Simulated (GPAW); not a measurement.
# HgS (P3_221): G0W0 with GPAW, start to end

Wanted: ground state, empty states, screening and self-energy for HgS (P3_221).

Main program and level: GPAW 26.7.0; PBE and many-body steps on it, plane waves.

## (1) The starting structure

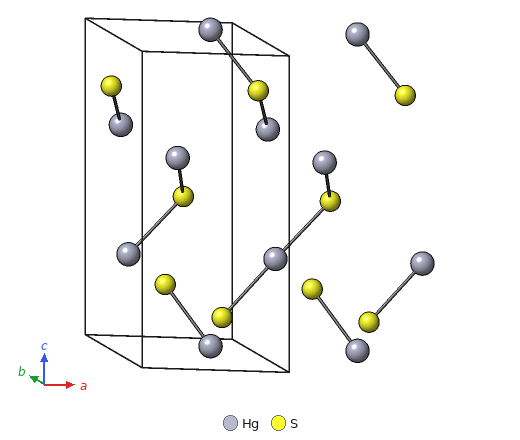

The cell as given, slightly off an axis (mercury light grey, sulfur yellow). 2×1×1 cells are drawn. Some periodic images of atoms are drawn too.

The cell and positions are those that the Materials Project relaxed with its own functionals (PBE, PBE+U or r2SCAN), kept fixed. Spin-orbit coupling is left out unless a step names it.

## (2) Ground state

This step: GPAW 26.7.0; DFT, PBE, plane waves, PAW.

The ground-state density comes first.

The input, run.py:

```python
import json
import numpy as np
from gpaw.mpi import world
from ase import Atoms
from gpaw import GPAW, PW, FermiDirac

atoms = Atoms(['Hg', 'Hg', 'Hg', 'S', 'S', 'S'],
    cell=[[4.4307081365, 0.0000000000, 0.0000000000],
      [-2.2153540683, 3.8371058030, 0.0000000000],
      [0.0000000000, 0.0000000000, 9.7455910000]],
    scaled_positions=[[0.2415500000, 0.0000000000, 0.6666666667],
      [0.7584500000, 0.7584500000, 0.0000000000],
      [0.0000000000, 0.2415500000, 0.3333333333],
      [0.5434880000, 0.0000000000, 0.1666666667],
      [0.4565120000, 0.4565120000, 0.5000000000],
      [0.0000000000, 0.5434880000, 0.8333333333]],
    pbc=(True, True, True))
calc = GPAW(mode=PW(450),
    xc='PBE',
    kpts={'size': (6, 6, 4), 'gamma': True},
    occupations=FermiDirac(0.001),
    nbands=-9,
    convergence={'density': 1e-6, 'bands': -3},
    maxiter=100,
    txt='gs.txt')
atoms.calc = calc
res = {'energy': atoms.get_potential_energy()}
kpts = calc.get_ibz_k_points()
res['kpts'] = kpts
res['eigenvalues'] = [calc.get_eigenvalues(kpt=k) for k in range(len(kpts))]
res['n_electrons'] = calc.get_number_of_electrons()
calc.write('gs.gpw')

if world.rank == 0:
    with open('result.json', 'w') as f:
        json.dump(res, f, default=lambda x: x.tolist())
```

Run with:

```bash
$ mpirun -n 8 gpaw python run.py
```

Numbers of over 12 decimals in the logs are rounded to 6 here.

What it wrote:

```text
__  _  _
 | _ |_)|_||  |
 |__||  | ||/\| - 26.7.0

Input parameters:
  mode=PW(ecut=450.000000),
  convergence={'density': 1e-06, 'bands': -3},
  kpts=MonkhorstPack(size=(6, 6, 4), gamma=True),
  maxiter=100,
  nbands=-9,
  occupations=Occupations(name='fermi-dirac', width=0.001, fixmagmom=False),
  xc=XC(name='PBE')
  [... matrices ...]
Diagonalizing LCAO Hamiltonian
Converting LCAO to pw mode

        S

             Hg
              S

         Hg

                S
                Hg

Atoms  # Å, Bohr magnetons
|   | symbol |         x |        y |        z |    initial magnetic moments |
| 0 |     Hg |  1.070238 | 0.000000 | 6.497061 | ( 0.0000,  0.0000,  0.0000) |
| 1 |     Hg |  1.680235 | 2.910253 | 0.000000 | ( 0.0000,  0.0000,  0.0000) |
| 2 |     Hg | -0.535119 | 0.926853 | 3.248530 | ( 0.0000,  0.0000,  0.0000) |
| 3 |      S |  2.408037 | 0.000000 | 1.624265 | ( 0.0000,  0.0000,  0.0000) |
| 4 |      S |  1.011336 | 1.751685 | 4.872795 | ( 0.0000,  0.0000,  0.0000) |
| 5 |      S | -1.204018 | 2.085421 | 8.121326 | ( 0.0000,  0.0000,  0.0000) |

Unit cell  # Å
| periodic |         x |        y |        z |  lengths |     angles |
|      yes |  4.430708 | 0.000000 | 0.000000 | 4.430708 |  90.000000 |
|      yes | -2.215354 | 3.837106 | 0.000000 | 4.430708 |  90.000000 |
|      yes |  0.000000 | 0.000000 | 9.745591 | 9.745591 | 120.000000 |

Number of symmetries: 2
Symmetry operations  # r_c * U_cc + t_c -> r_c
|   | kind |            matrix            |
| 0 |  E   |  1, 0, 0,  0, 1, 0,  0, 0, 1 |
| 1 |  C2  |  0, 1, 0,  1, 0, 0,  0, 0,-1 |

BZ-sampling:
  Number of BZ points: 144
  Number of IBZ points: 47

  Monkhorst-Pack size: [6, 6, 4]
  Monkhorst-Pack shift: [0.083333, 0.083333, 0.125]

K-points  # in reciprocal-cell coordinates
|     |                                coordinates |     weight |
|   0 | (  0.00000000,   0.00000000,   0.00000000) | 0.00694444 |
|   1 | (  0.00000000,   0.00000000,   0.25000000) | 0.01388889 |
|   2 | (  0.00000000,   0.00000000,   0.50000000) | 0.00694444 |
|   3 | (  0.16666667,  -0.16666667,  -0.25000000) | 0.01388889 |
|   4 | (  0.16666667,  -0.16666667,   0.00000000) | 0.01388889 |
|   5 | (  0.16666667,  -0.16666667,   0.25000000) | 0.01388889 |
|   6 | (  0.16666667,  -0.16666667,   0.50000000) | 0.01388889 |
|   7 | (  0.16666667,   0.00000000,  -0.25000000) | 0.02777778 |
|   8 | (  0.16666667,   0.00000000,   0.00000000) | 0.02777778 |
|   9 | (  0.16666667,   0.00000000,   0.25000000) | 0.02777778 |
| ... |                                            |            |
|  46 | (  0.50000000,   0.50000000,   0.50000000) | 0.00694444 |

Plane wave coefficients: 3651
Cutoff: 450.000000 eV

Spin-components: 1 (collinear spins)
Bands:           45
Projectors:      33
Spin-degeneracy: 2
Datatype:        complex128

  Storage: CPU
  Wave functions: 123_549_840 bytes (15_443_730 per core)
  Projectors: 71_384_352 bytes (8_923_044 per core)
  [... matrices ...]
Parallelization:
  kpt:    8
  domain: 1
  band:   1

Density:
  Valence electrons: 72.0
  Components: 1
  Grid points: [24 24 48]
  Charge: 0.0  # |e|

Potential:
  Grid points: [24 24 48]

species:
  Hg:
    name:    Mercury
    Z:       80.0
    valence: 18
    core:    62
    charge:  0.0  # [|e|]
    compensation charges:
      type: gauss
      rc: 0.41  # [Å]
      lmax: 2
    cutoffs:
      filter: 2.17  # [Å]
      core: 2.06  # [Å]
    projectors
    | kind |    occ | energy [eV] | rcut [Å] |
    |   6s |  2.000 |      -6.783 |    1.307 |
    |   5p |  6.000 |     -66.572 |    1.291 |
    |   6p |  0.000 |      -1.056 |    1.291 |
    |   5d | 10.000 |      -9.891 |    1.302 |
    |    s |        |      20.429 |    1.307 |
    |    d |        |      17.320 |    1.302 |

    Using partial waves for Hg as LCAO basis

  S:
    name:    Sulfur
    Z:       16.0
    valence: 6
    core:    10
    charge:  0.0  # [|e|]
    compensation charges:
      type: gauss
      rc: 0.24  # [Å]
      lmax: 2
    cutoffs:
      filter: 1.77  # [Å]
      core: 1.66  # [Å]
    projectors
    | kind |    occ | energy [eV] | rcut [Å] |
    |   3s |  2.000 |     -17.254 |    0.974 |
    |   3p |  4.000 |      -7.008 |    0.979 |
    |    s |        |       9.957 |    0.974 |
    |    p |        |      20.203 |    0.979 |
    |    d |        |       0.000 |    0.900 |

    Using partial waves for S as LCAO basis

Reference energy: -1632040.195875  # eV

eigensolver:
  PPCG
  Converge bands: -3
  niter=2

density mixing:
  MSR1-Mixer
  Pratt-step length: 0.05
  Maximum mixing coefficient: 0.75
  Old densities: 10
  SVD Regularization: 0.005
  Good broyden scale: 1.0
  Trust region scale: 1.0
  Backstep threshold: 4.0
  History deletion threshold: 6.0
  Fourier metric: weight=20.0, sigma=0.015

occupation numbers:
  Fermi-Dirac:
    width: 0.0010  # eV

poisson solver:
  ecut: 3600.000000  # eV

xc functional:
  name: PBE with 2 nearest neighbor stencil

Initialization done in: 2.073 s

convergence criteria:
- Maximum integral of absolute [dens]ity change: 1e-06 electrons / valence electron
- Maximum [total energy] change in last 3 cyles: 0.0005 eV / valence electron
- Maximum integral of absolute [eigenst]ate change: 4e-08 eV^2 / valence electron
maximum number of iterations: 100

SCF iterations
|iter     |     time |      energy | eigst |  dens |
|iter:   1|  |  -17.511798 | +0.36 |       |
|iter:   2|  |  -17.141361 | -0.73 | -1.25 |
|iter:   3|  |  -15.946108 | -0.93 | -1.30 |
|iter:   4|  |  -15.954410 | -1.90 | -1.72 |
|iter:   5|  |  -15.974355c| -2.50 | -2.11 |
|iter:   6|  |  -15.977020c| -3.33 | -2.93 |
|iter:   7|  |  -15.977379c| -3.80 | -3.51 |
|iter:   8|  |  -15.977329c| -4.37 | -3.53 |
|iter:   9|  |  -15.977346c| -4.97 | -4.14 |
|iter:  10|  |  -15.977347c| -5.90 | -4.70 |
|iter:  11|  |  -15.977347c| -6.63 | -5.22 |
|iter:  12|  |  -15.977347c| -7.35 | -5.52 |
|iter:  13|  |  -15.977347c| -7.70c| -5.92 |
|iter:  14|  |  -15.977347c| -8.02c| -6.27c|

Converged in 14 steps
SCF loop duration: 10.159 s (0.726 s/step)
Energy contributions relative to reference atoms: (reference = -1632040.195875)
  [... matrices ...]
Energy contributions:
  Kinetic:          68.804194
  Coulomb:         -57.731625
  Zero:             -6.282649
  External:          0.000000
  Xc:              -20.767268
  Entropy:          -0.000000
  Spinorbit:         0.000000
  ----------------------------
  Free energy:     -15.977347
  Extrapolated:    -15.977347

dipole moment: (-14.785097, -25.608539, -33.746061)  # |e|*Ang

Fermi level: 3.493
Eigenvalues  # (at kpt = [0.000, 0.000, 0.000])
| band index |      eig [eV] | occ [0-2] |
|          0 |       -59.703 |     2.000 |
|        ... |               |           |
|         28 |        -0.629 |     2.000 |
|         29 |         1.370 |     2.000 |
|         30 |         1.396 |     2.000 |
|         31 |         1.743 |     2.000 |
|         32 |         1.743 |     2.000 |
|         33 |         2.836 |     2.000 |
|         34 |         2.929 |     2.000 |
|         35 |         2.929 |     2.000 |
|         36 |         4.652 |     0.000 |
[...]
|         40 |         7.685 |     0.000 |
|         41 |         8.486 |     0.000 |
|         42 |         9.470 |     0.000 |
|         43 |         9.470 |     0.000 |
|         44 |        10.271 |     0.000 |

Gap: 1.697 eV
Transition (v -> c):
  (s=0, k=1, n=35, [0.00, 0.00, 0.25]) -> (s=0, k=0, n=36, [0.00, 0.00, 0.00])
Direct/indirect transitions are different
Direct gap: 1.723 eV
Transition at: (s=0, k=0, n=35, [0.00, 0.00, 0.00])
# Writing to gs.gpw (mode='')
  [... matrices ...]
```

It took 14 s on 8 MPI ranks of AMD EPYC 9B45 (Zen 5), shared host; peak memory 1.8 GiB.

Numbers from this step:

```yaml
total_energy: -15.98 eV
gap: 1.697 eV
k_of_the_valence_top: 0, 0, 0.25
k_of_the_conduction_bottom: 0, 0, 0
least_direct_gap: 1.723 eV
```

The gap is indirect, with the least direct gap 0.03 eV higher.

## (3) Bands along the symmetry lines

The cheap functional maps the bands first; the places of the edges decide which points the dearer methods must see.

The input, run.py:

```python
import json
import numpy as np
from gpaw.mpi import world
from gpaw import GPAW

path = [[0.000000, 0.000000, 0.000000],
    [0.062500, 0.000000, 0.000000],
    [0.125000, 0.000000, 0.000000],
    [0.187500, 0.000000, 0.000000],
    [0.250000, 0.000000, 0.000000],
    [0.312500, 0.000000, 0.000000],
    [0.375000, 0.000000, 0.000000],
    [0.437500, 0.000000, 0.000000],
    [0.500000, 0.000000, 0.000000],
    [0.479167, 0.041667, 0.000000],
    [0.458333, 0.083333, 0.000000],
    [0.437500, 0.125000, 0.000000],
    [0.416667, 0.166667, 0.000000],
    [0.395833, 0.208333, 0.000000],
    [0.375000, 0.250000, 0.000000],
    [0.354167, 0.291667, 0.000000],
    [0.333333, 0.333333, 0.000000],
    [0.291667, 0.291667, 0.000000],
    [0.250000, 0.250000, 0.000000],
    [0.208333, 0.208333, 0.000000],
    [0.166667, 0.166667, 0.000000],
    [0.125000, 0.125000, 0.000000],
    [0.083333, 0.083333, 0.000000],
    [0.041667, 0.041667, 0.000000],
    [0.000000, 0.000000, 0.000000],
    [0.000000, 0.000000, 0.062500],
    [0.000000, 0.000000, 0.125000],
    [0.000000, 0.000000, 0.187500],
    [0.000000, 0.000000, 0.250000],
    [0.000000, 0.000000, 0.312500],
    [0.000000, 0.000000, 0.375000],
    [0.000000, 0.000000, 0.437500],
    [0.000000, 0.000000, 0.500000],
    [0.062500, 0.000000, 0.500000],
    [0.125000, 0.000000, 0.500000],
    [0.187500, 0.000000, 0.500000],
    [0.250000, 0.000000, 0.500000],
    [0.312500, 0.000000, 0.500000],
    [0.375000, 0.000000, 0.500000],
    [0.437500, 0.000000, 0.500000],
    [0.500000, 0.000000, 0.500000],
    [0.479167, 0.041667, 0.500000],
    [0.458333, 0.083333, 0.500000],
    [0.437500, 0.125000, 0.500000],
    [0.416667, 0.166667, 0.500000],
    [0.395833, 0.208333, 0.500000],
    [0.375000, 0.250000, 0.500000],
    [0.354167, 0.291667, 0.500000],
    [0.333333, 0.333333, 0.500000],
    [0.291667, 0.291667, 0.500000],
    [0.250000, 0.250000, 0.500000],
    [0.208333, 0.208333, 0.500000],
    [0.166667, 0.166667, 0.500000],
    [0.125000, 0.125000, 0.500000],
    [0.083333, 0.083333, 0.500000],
    [0.041667, 0.041667, 0.500000],
    [0.000000, 0.000000, 0.500000],
    [0.500000, 0.000000, 0.500000],
    [0.500000, 0.000000, 0.437500],
    [0.500000, 0.000000, 0.375000],
    [0.500000, 0.000000, 0.312500],
    [0.500000, 0.000000, 0.250000],
    [0.500000, 0.000000, 0.187500],
    [0.500000, 0.000000, 0.125000],
    [0.500000, 0.000000, 0.062500],
    [0.500000, -0.000000, 0.000000],
    [0.333333, 0.333333, 0.500000],
    [0.333333, 0.333333, 0.437500],
    [0.333333, 0.333333, 0.375000],
    [0.333333, 0.333333, 0.312500],
    [0.333333, 0.333333, 0.250000],
    [0.333333, 0.333333, 0.187500],
    [0.333333, 0.333333, 0.125000],
    [0.333333, 0.333333, 0.062500],
    [0.333333, 0.333333, 0.000000]]
calc = GPAW('gs.gpw').fixed_density(kpts=path,
    symmetry='off',
    nbands=46,
    convergence={'bands': 42},
    txt='bands.txt')
res = {}
kpts = calc.get_ibz_k_points()
res['kpts'] = kpts
res['eigenvalues'] = [calc.get_eigenvalues(kpt=k) for k in range(len(kpts))]
res['n_electrons'] = calc.get_number_of_electrons()

if world.rank == 0:
    with open('result.json', 'w') as f:
        json.dump(res, f, default=lambda x: x.tolist())
```

Run with:

```bash
$ mpirun -n 8 gpaw python run.py
```

What it wrote:

```text
Diagonalizing LCAO Hamiltonian
Converting LCAO to pw mode
convergence criteria:
- Maximum integral of absolute [eigenst]ate change: 4e-08 eV^2 / valence electron
maximum number of iterations: 100

SCF iterations
|iter     |     time |      energy | eigst |  dens |
|iter:   1|  |             | +0.40 |       |
|iter:   2|  |             | -0.79 |       |
|iter:   3|  |             | -1.96 |       |
[...]
|iter:  10|  |             | -6.41 |       |
|iter:  11|  |             | -7.10 |       |
|iter:  12|  |             | -7.54c|       |
SCF steps: 12
  __  _  _
 | _ |_)|_||  |
 |__||  | ||/\| - 26.7.0

Input parameters:
  mode=PW(ecut=450.000000),
  convergence={'bands': 42},
  gpts=array([24, 24, 48]),
  kpts=KPoints(kpts=array([[ 0.      ,  0.      ,  0.      ],
         [ 0.0625  ,  0.      ,  0.      ],
         [ 0.125   ,  0.      ,  0.      ],
         [ 0.1875  ,  0.      ,  0.      ],
[...]
[ 0.479167,  0.041667,  0.      ],
         [ 0.458333,  0.083333,  0.      ],
[...]
[ 0.416667,  0.166667,  0.      ],
[...]
[ 0.5     ,  0.      ,  0.0625  ],
         [ 0.5     , -0.      ,  0.      ],
[...]
[ 0.333333,  0.333333,  0.125   ],
         [ 0.333333,  0.333333,  0.0625  ],
         [ 0.333333,  0.333333,  0.      ]])),
  maxiter=100,
  nbands=46,
  occupations=Occupations(name='fermi-dirac', width=0.001, fixmagmom=False),
  parallel={},
  symmetry=Symmetry(point_group=False, time_reversal=False),
  xc=XC(name='PBE')
```

Elapsed: 15 s, on 8 MPI ranks; peak memory 2 GiB.

Numbers from this step:

- gap: 1.696 eV
- k of the valence top: 0, 0, 0.3125
- k of the conduction bottom: 0, 0, 0
- least direct gap: 1.723 eV

The gap is 1.696 eV, −0.001 eV from the run before at this level.

Electronic bands along the path, in eV, zero at the top of the highest filled band:

```tsv
point	band 33	band 34	band 35	band 36	band 37	band 38	band 39	band 40
Γ	-1.21	-0.12	-0.03	-0.03	1.70	3.45	3.45	4.73
M	-1.56	-0.75	-0.53	-0.40	2.30	3.20	3.34	3.55
K	-2.13	-0.80	-0.58	-0.58	2.90	3.04	3.04	5.23
Γ	-1.21	-0.12	-0.03	-0.03	1.70	3.45	3.45	4.73
A	-1.13	-0.08	-0.02	-0.02	2.49	2.49	3.21	4.63
L	-1.45	-1.36	-0.45	-0.44	2.40	3.10	3.32	4.07
H	-1.73	-1.31	-1.31	-0.50	3.11	3.49	3.49	4.89
A	-1.13	-0.08	-0.02	-0.02	2.49	2.49	3.21	4.63
jump to L	-1.45	-1.36	-0.45	-0.44	2.40	3.10	3.32	4.07
M	-1.56	-0.75	-0.53	-0.40	2.30	3.20	3.34	3.55
jump to H	-1.73	-1.31	-1.31	-0.50	3.11	3.49	3.49	4.89
K	-2.13	-0.80	-0.58	-0.58	2.90	3.04	3.04	5.23
```

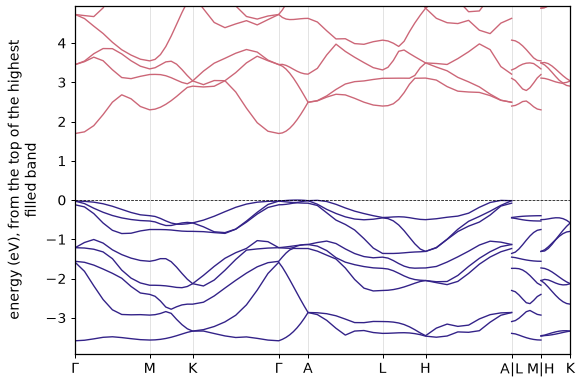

Electronic bands along the path; lines of filled and empty bands in two colours.

## (4) Empty states on the mesh, 3×3×2 mesh, 143 bands

The sums over transitions need many empty states on a uniform mesh; this step solves for them.

The input, run.py:

```python
import json
import numpy as np
from gpaw.mpi import world
from gpaw import GPAW

calc = GPAW('gs.gpw').fixed_density(kpts={'size': (3, 3, 2), 'gamma': True},
    nbands=166,
    convergence={'bands': 143},
    txt='nscf.txt')
calc.write('full.gpw', mode='all')
res = {}
kpts = calc.get_ibz_k_points()
res['kpts'] = kpts
res['eigenvalues'] = [calc.get_eigenvalues(kpt=k) for k in range(len(kpts))]
res['n_electrons'] = calc.get_number_of_electrons()

if world.rank == 0:
    with open('result.json', 'w') as f:
        json.dump(res, f, default=lambda x: x.tolist())
```

Run with:

```bash
$ mpirun -n 8 gpaw python run.py
```

What it wrote:

```text
Diagonalizing LCAO Hamiltonian
Converting LCAO to pw mode
convergence criteria:
- Maximum integral of absolute [eigenst]ate change: 4e-08 eV^2 / valence electron
maximum number of iterations: 100

SCF iterations
|iter     |     time |      energy | eigst |  dens |
|iter:   1|  |             | +3.64 |       |
|iter:   2|  |             | +2.40 |       |
|iter:   3|  |             | +1.33 |       |
[...]
|iter:  13|  |             | -6.93 |       |
|iter:  14|  |             | -7.29 |       |
|iter:  15|  |             | -7.78c|       |
SCF steps: 15
  __  _  _
 | _ |_)|_||  |
 |__||  | ||/\| - 26.7.0

Input parameters:
  mode=PW(ecut=450.000000),
  convergence={'bands': 143},
  gpts=array([24, 24, 48]),
  kpts=MonkhorstPack(size=(3, 3, 2), gamma=True),
  maxiter=100,
  nbands=166,
  occupations=Occupations(name='fermi-dirac', width=0.001, fixmagmom=False),
  parallel={},
  xc=XC(name='PBE')
# Writing to full.gpw (mode='all')
  [... matrices ...]

timing:  # [seconds]
  Total: 0.044  # ━━━━━━━━━━━━━━━━━━━━━━━━━━━━━━━━━━━━━━━━━━━━━━━━━━━━━━━━━━━
```

The job ended after 10 s (8 MPI ranks; peak memory 2 GiB; 79 s of CPU time).

This step gave:

- gap: 1.712 eV
- k of the valence top: 0, 0, 0.5
- k of the conduction bottom: 0, 0, 0
- least direct gap: 1.723 eV
- k points computed: 8
- lowest point of the top converged band, above the valence top: 38.19 eV

On this mesh the gap is 1.712 eV.

[end of part 1 of 2]

[Paths, hosts, dates, memory and timing lines, banners, echoed tables and standing remarks are left out of the program output.]

[Logs are printed without paths, hosts, clocks, repeated set-up lines and the standing remarks that a program may print on its own settings, such as how far it seeks lower states.]

[Runs of the session that timed out or met a known fault of the program may be left out.]

[Hosts, paths, dates, database ids (printed as entryN), source tags and the programs' standing remarks are cut or masked in the printed files.]
